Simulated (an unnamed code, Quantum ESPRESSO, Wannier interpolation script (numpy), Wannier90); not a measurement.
# BaBi3: spin Hall conductivity from Wannier functions, part 2 of 2

How well does BaBi3 turn a charge current into a spin current?

Quantum ESPRESSO and Wannier90; PBE, plane waves, spinors with spin–orbit coupling; Wannier interpolation.

So far. Step 2 (SCF on spinors): The run, held to time reversal, converged; its Fermi energy lies at 10.69 eV on this program's zero.

## Step 7: Check of the interpolation

Level of this step: PBE plane-wave DFT on spinors with spin-orbit coupling, PseudoDojo norm-conserving fully relativistic potentials; Wannier interpolation (Wannier90).

Before any sum the model is held against the path.

The input, w.win:

```
(the same file with)
geninterp = true
```

The run is started by

```bash
OMP_NUM_THREADS=1 postw90.x w > geninterp.out
```

The log of the run:

```text
[excerpt: banners, tables of k-points and intermediate centres left out]
                                    SYSTEM
                                    ------
                              Lattice Vectors (Ang)
                    a_1     5.152432   0.000000   0.000000
                    a_2     0.000000   5.152432   0.000000
                    a_3     0.000000   0.000000   5.152432
                   Unit Cell Volume:     136.78444  (Ang^3)
                        Reciprocal-Space Vectors (Ang^-1)
                    b_1     1.219460   0.000000   0.000000
                    b_2     0.000000   1.219460   0.000000
                    b_3     0.000000   0.000000   1.219460
 *----------------------------------------------------------------------------*
 |   Site       Fractional Coordinate          Cartesian Coordinate (Ang)     |
 +----------------------------------------------------------------------------+
 | ba   1   0.00000   0.00000   0.00000   |    0.00000   0.00000   0.00000    |
 | bi   1   0.00000   0.50000   0.50000   |    0.00000   2.57622   2.57622    |
 | bi   2   0.50000   0.00000   0.50000   |    2.57622   0.00000   2.57622    |
 | bi   3   0.50000   0.50000   0.00000   |    2.57622   2.57622   0.00000    |
 *----------------------------------------------------------------------------*
 *-------------------------------- POSTW90 -----------------------------------*
 |  Number of Wannier Functions               :                42             |
 |  Number of electrons per state             :                 1             |
 |  Scissor shift applied to conduction bands :             0.000             |
 |  Number of valence bands                   :       not defined             |
 |  Fermi energy (eV)                         :             0.000             |
[... cut ...]
 |  Global interpolation k-points defined     :                 F             |
 *----------------------------------------------------------------------------*
 *----------------------------------------------------------------------------*
 *------------------------Generic Band Interpolation--------------------------*
 |  Compute Properties at given k-points      :                 T             |
 |  Calculate band gradients                  :                 F             |
 |  Write data into a single file             :                 T             |
 *----------------------------------------------------------------------------*
 *---------------------------------- K-MESH ----------------------------------*
 +----------------------------------------------------------------------------+
 |                    Distance to Nearest-Neighbour Shells                    |
 |                    ------------------------------------                    |
 |          Shell             Distance (Ang^-1)          Multiplicity         |
 |          -----             -----------------          ------------         |
 +----------------------------------------------------------------------------+
 | The b-vectors are chosen automatically                                     |
 | The following shells are used:                       1                     |
 +----------------------------------------------------------------------------+
 |                        Shell   # Nearest-Neighbours                        |
 |                        -----   --------------------                        |
 |                          1               6                                 |
 +----------------------------------------------------------------------------+
 | Completeness relation is fully satisfied [Eq. (B1), PRB 56, 12847 (1997)]  |
 +----------------------------------------------------------------------------+
 |                  b_k Vectors (Ang^-1) and Weights (Ang^2)                  |
 |                  ----------------------------------------                  |
 |            No.         b_k(x)      b_k(y)      b_k(z)        w_b           |
 |            ---        --------------------------------     --------        |
 +----------------------------------------------------------------------------+
 |                           b_k Directions (Ang^-1)                          |
 |                           -----------------------                          |
 |            No.           x           y           z                         |
 |            ---        --------------------------------                     |
 +----------------------------------------------------------------------------+
 Reading restart information from file w.chk :
 written on   at 20:55:59 ... done
 *---------------------------------------------------------------------------*
 |                      Generic Band Interpolation routines                  |
 *---------------------------------------------------------------------------*
 |                                All done.                                  |
 *---------------------------------------------------------------------------*
 *===========================================================================*
 *===========================================================================*
 All done: postw90 exiting
```

Wannier model against the run's bands. Electronic bands along the path, in eV, zero at the Fermi level; # counts the bands kept:

```
point     #7     #8     #9    #10    #11    #12    #13    #14
    Γ   0.13   0.13   0.13   0.13   1.02   1.02   1.15   1.15
    X  -1.84  -1.84  -1.43  -1.43  -0.11  -0.11  -0.11  -0.11
    M  -1.65  -1.65  -1.47  -1.47  -0.31  -0.31  -0.21  -0.21
    Γ   0.13   0.13   0.13   0.13   1.02   1.02   1.15   1.15
    R  -2.60  -2.60   1.93   1.93   2.31   2.31   2.53   2.53
    X  -1.84  -1.84  -1.43  -1.43  -0.11  -0.11  -0.11  -0.11
```

The same for DFT:

```
point     #7     #8     #9    #10    #11    #12    #13    #14
    Γ   0.13   0.13   0.13   0.13   1.02   1.02   1.15   1.15
    X  -1.81  -1.81  -1.52  -1.52  -0.07  -0.07   0.02   0.02
    M  -1.59  -1.59  -1.39  -1.39  -0.17  -0.17  -0.16  -0.16
    Γ   0.13   0.13   0.13   0.13   1.02   1.02   1.15   1.15
    R  -2.57  -2.57   1.95   1.95   2.62   2.62   2.62   2.62
    X  -1.81  -1.81  -1.52  -1.52  -0.07  -0.07   0.02   0.02
```

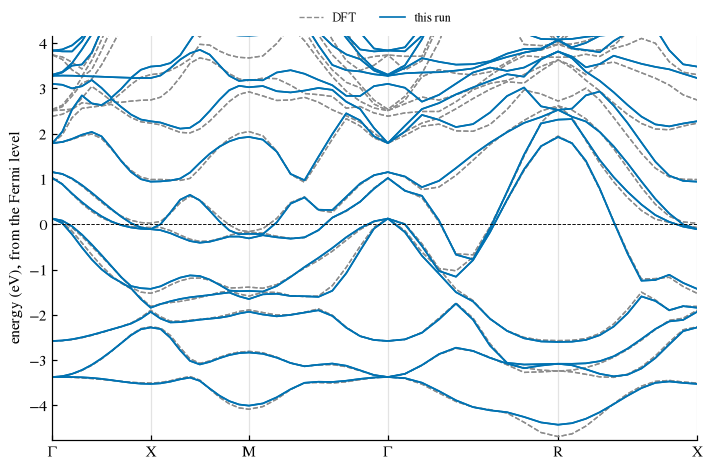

Electronic bands along the path; dashed: DFT.

This step gave:

```yaml
miss_along_the_path_near_the_fermi_energy_r_m_s: 0.0595 eV
miss_along_the_path_near_the_fermi_energy_largest: 0.1593 eV
```

## Step 8: Berry-phase sums

The spin Berry curvature peaks sharply where spin–orbit coupling splits states near the Fermi energy, so the sum is repeated on finer meshes, and a temperature smooths the occupation step.

A script takes Wannier90's subspace and gauge as they are, with no iterations of its own, and reads the exact spin matrices. Pairs of states closer than 0.02 eV are damped in the spin and orbital sums (the key broadening serves the optics alone). Meshes are rounded to multiples of the Wannier mesh, and the results are averaged over the point group, which imposes its zeros and equalities. 

The input, berry.in:

```
seed = w
model = wannier90
reduce_mesh = true
fermi_energy = 10.68944
temperature = 300
threads = 4
electrons = 17
meshes = 18 18 18  42 42 42  60 60 60
outer_window = -1.51 27.69
frozen_window = -1.51 12.69
broadening = 0.1
```

The run is started by

```bash
python berry.py berry.in
```

The log of the run:

```text
Wannier interpolation of Berry-phase quantities

 bands 86, functions 42, k-points 27 (3 3 3), neighbours 6
 states in the outer window: 76 to 84; frozen: 20 to 24
 subspace: Omega_I = 78.2176 A^2 [...]; least singular value of the projections 3.15e-02; [...]; share on the trial orbitals 0.9066
 total spread 124.9339 A^2
   n      centre (A)                     spread (A^2)
   1    0.0000    0.0000    0.0000     4.5332
   2    0.0000    0.0000    0.0000     4.5332
   3    0.0000    0.0000    0.0000     5.2952
   4    0.0000    0.0000    0.0000     5.2952
   5    0.0000    0.0000    0.0000     5.2980
   6    0.0000    0.0000    0.0000     5.2980
[...]
sums are averaged over 96 operations of the point group (48 with time reversal)
 Fermi level of the model for 17 electrons at 300 K: 10.7447 eV (+55 meV from the typed one)
 model ready after 3 s

 anomalous Hall conductivity at the Fermi level (S/cm)
   mesh            T = 0: yz          zx          xy    |  T: yz          zx          xy       seconds   points summed
   18   18   18          0.0         0.0         0.0  |         0.0         0.0         0.0       7.0      5832
   42   42   42          0.0         0.0         0.0  |         0.0         0.0         0.0       4.0      3240
   60   60   60          0.0         0.0         0.0  |         0.0         0.0         0.0       9.3      7722
 mesh 18 18 18: spin Hall z:xy x:yz y:zx     179.8     179.8     179.8; orbital    1892.0    1892.0    1892.0; Nernst   0.000   0.000   0.000
 mesh 42 42 42: spin Hall z:xy x:yz y:zx     133.3     133.3     133.3; orbital    1922.7    1922.7    1922.7; Nernst   0.000   0.000   0.000
 mesh 60 60 60: spin Hall z:xy x:yz y:zx     145.6     145.6     145.6; orbital    1915.7    1915.7    1915.7; Nernst   0.000   0.000   0.000
 largest part removed by the averaging on the shifted mesh 18 18 18 (noise of model and mesh): ahc 0, shc 35, ohc 16

 at the Fermi level, T = 300 K: states below 16.999, density of states 2.253 /eV a cell
[...]
plasma energies xx yy zz (eV):    4.770    4.770    4.770
[...]
spin Hall conductivity ((hbar/e) S/cm); rows current, columns field
   x         0.0        0.0        0.0
             0.0        0.0      145.6
             0.0     -145.6        0.0
   y         0.0        0.0     -145.6
             0.0        0.0        0.0
           145.6        0.0        0.0
   z         0.0      145.6        0.0
          -145.6        0.0        0.0
             0.0        0.0        0.0
 orbital (atom-centred) Hall conductivity ((hbar/e) S/cm); rows current, columns field
   x         0.0        0.0        0.0
             0.0        0.0     1915.7
             0.0    -1915.7        0.0
   y         0.0        0.0    -1915.7
             0.0        0.0        0.0
          1915.7        0.0        0.0
   z         0.0     1915.7        0.0
         -1915.7        0.0        0.0
             0.0        0.0        0.0
[...]
done after 24 s
```

It took 24 s on 4 threads; peak memory 0.33 GiB.

The model misses the run's bands near the Fermi energy by more than 50 meV r.m.s. or 400 meV, so its sums are not taken as properties.

This step gave:

* least singular value of the projections: 0.03148
* miss along the path near the Fermi energy, r.m.s.: 0.0595 eV
* miss along the path near the Fermi energy, largest: 0.1593 eV

## Step 9: Spin Hall conductivity by postw90

postw90 gives one component by its own formula, as a check of size and sign.

The input, w.win:

```
(the same file with)
berry = true
berry_task = shc
shc_method = qiao
berry_kmesh = 15 15 15
shc_alpha = 1
shc_beta = 2
shc_gamma = 3
kubo_adpt_smr = false
kubo_smr_fixed_en_width = 0.1
fermi_energy_min = 9.6894
fermi_energy_max = 11.6894
fermi_energy_step = 0.1
```

The run is started by

```bash
OMP_NUM_THREADS=1 mpirun -n 4 postw90.x w > shc.out
```

The log of the run:

```text
[excerpt: banners, tables of k-points and intermediate centres left out]
                                    SYSTEM
                                    ------
                              Lattice Vectors (Ang)
                    a_1     5.152432   0.000000   0.000000
                    a_2     0.000000   5.152432   0.000000
                    a_3     0.000000   0.000000   5.152432
                   Unit Cell Volume:     136.78444  (Ang^3)
                        Reciprocal-Space Vectors (Ang^-1)
                    b_1     1.219460   0.000000   0.000000
                    b_2     0.000000   1.219460   0.000000
                    b_3     0.000000   0.000000   1.219460
 *----------------------------------------------------------------------------*
 |   Site       Fractional Coordinate          Cartesian Coordinate (Ang)     |
 +----------------------------------------------------------------------------+
 | ba   1   0.00000   0.00000   0.00000   |    0.00000   0.00000   0.00000    |
 | bi   1   0.00000   0.50000   0.50000   |    0.00000   2.57622   2.57622    |
 | bi   2   0.50000   0.00000   0.50000   |    2.57622   0.00000   2.57622    |
 | bi   3   0.50000   0.50000   0.00000   |    2.57622   2.57622   0.00000    |
 *----------------------------------------------------------------------------*
 *-------------------------------- POSTW90 -----------------------------------*
 |  Number of Wannier Functions               :                42             |
 |  Number of electrons per state             :                 1             |
 |  Scissor shift applied to conduction bands :             0.000             |
 |  Number of valence bands                   :       not defined             |
 |  Fermi energy     :      21 steps from    9.689 to   11.689 eV             |
[... cut ...]
 +----------------------------------------------------------------------------+
 | Completeness relation is fully satisfied [Eq. (B1), PRB 56, 12847 (1997)]  |
 +----------------------------------------------------------------------------+
 |                  b_k Vectors (Ang^-1) and Weights (Ang^2)                  |
 |                  ----------------------------------------                  |
 |            No.         b_k(x)      b_k(y)      b_k(z)        w_b           |
 |            ---        --------------------------------     --------        |
 +----------------------------------------------------------------------------+
 |                           b_k Directions (Ang^-1)                          |
 |                           -----------------------                          |
 |            No.           x           y           z                         |
 |            ---        --------------------------------                     |
 +----------------------------------------------------------------------------+
 Reading restart information from file w.chk :
 written on   at 20:55:59 ... done
 Reading overlaps from w.mmn in get_AA_R
 Reading spin matrices from w.spn in get_SS_R : Created
 Reading spin matrices from w.spn in get_SHC_R : Created
 Reading overlaps from w.mmn in get_SHC_R
 Properties calculated in module  b e r r y
   * Spin Hall Conductivity
     Qiao's SHC (Phys.Rev.B 98.214402)
     Fermi energy scan
 Calculation started
   k-points       wall      diff
 Interpolation grid: 15 15 15
 Using fixed smearing
       fixed smearing width    0.100 eV
 Output data files related to Spin Hall conductivity:
   * w-shc-fermiscan.dat
 All done: postw90 exiting
```

T = 0 K, mesh [15, 15, 15]. Spin Hall conductivity, z:xy against shift of the Fermi energy, zero at the Fermi energy typed for the model:

```
shift of the Fermi energy (eV)  spin Hall conductivity, z:xy ((hbar/e) S/cm)
                        -1.000                                          96.4
                        -0.900                                           131
                        -0.800                                          -0.5
                        -0.700                                         -10.8
                        -0.600                                          -118
                        -0.500                                          36.8
                        -0.400                                          25.4
                        -0.300                                          66.9
                        -0.200                                           157
                        -0.100                                           283
                         0.000                                          17.9
                         0.100                                         -21.7
                         0.200                                           314
                         0.300                                           519
                         0.400                                           372
                         0.500                                           410
                         0.600                                           286
                         0.700                                           276
                         0.800                                           189
                         0.900                                           172
                         1.000                                           221
```

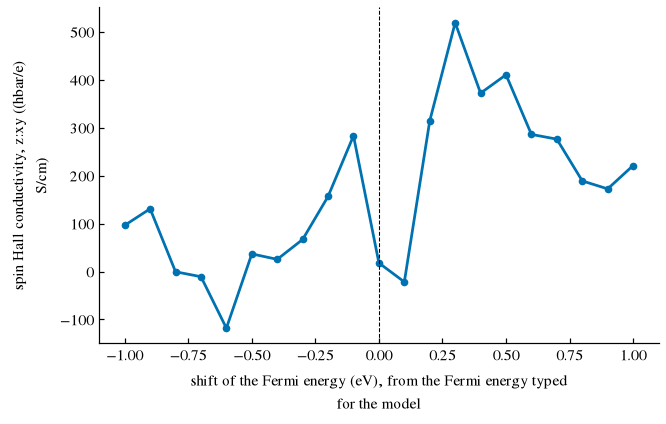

Spin Hall conductivity, z:xy, plotted against shift of the Fermi energy.

The scan is centred on the Fermi energy typed for the model. At zero temperature and on this coarse mesh it is a rough check.

## Step 10: What came out

```json
{"Hall conductivities": "none obtained"}
```

**Reading.** No Hall value is taken from this chain: the model missed its limits, as told above.

[Logs and program files are shortened in this print: banners, set-up blocks, solver, clock and traceback lines can be left out without a mark of their own.]

[Logs are printed without paths, hosts, clocks, repeated set-up lines and the standing remarks that a program may print on its own settings, such as how far it seeks lower states.]

[Hosts, paths, dates, database ids (printed as entryN), source tags and the programs' standing remarks are cut or masked in the printed files.]

[Where a cell is said to come from a database of computed structures, the database is the Materials Project.]

[Lattice constants of own cells that a recipe calls measured were typed without a cited source.]

[This study's Quantum ESPRESSO runs used version 7.5.]
